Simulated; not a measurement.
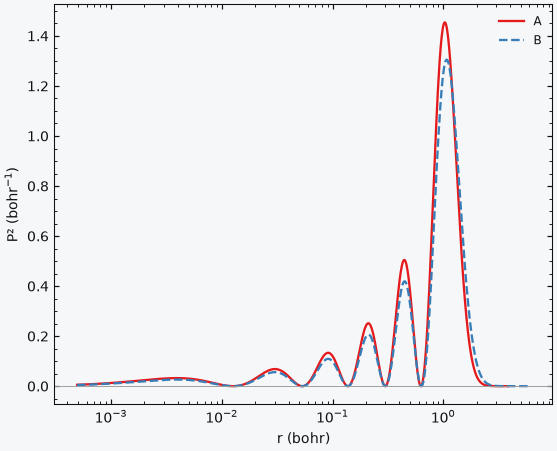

Two charge states of nobelium were computed: No¹²⁺ in [Xe] 4f14 5d10 5f6 6s2 6p4 (high spin); No⁵⁺ in [Rn] 5f10 6d1 (high spin). Level of theory: scalar-relativistic Kohn-Sham, PBE, spin-polarised, spherical densities, finite nucleus. Computed with the in-house radial solver.

The plot shows P² of the 6s down orbital in both runs (large components where relativistic).

Which curve belongs to which run?

Answer. A is No¹²⁺ in [Xe] 4f14 5d10 5f6 6s2 6p4 (high spin) (⟨r⟩ = 1.07 bohr, eigenvalue −260.0 eV); B is No⁵⁺ in [Rn] 5f10 6d1 (high spin) (⟨r⟩ = 1.15 bohr, eigenvalue −130.8 eV). Fewer electrons screen less, so the orbital shrinks.

Cost: of two timed runs behind this, the shorter took 0.64 s of wall time and the longer 0.72 s, on one thread (processor not recorded).
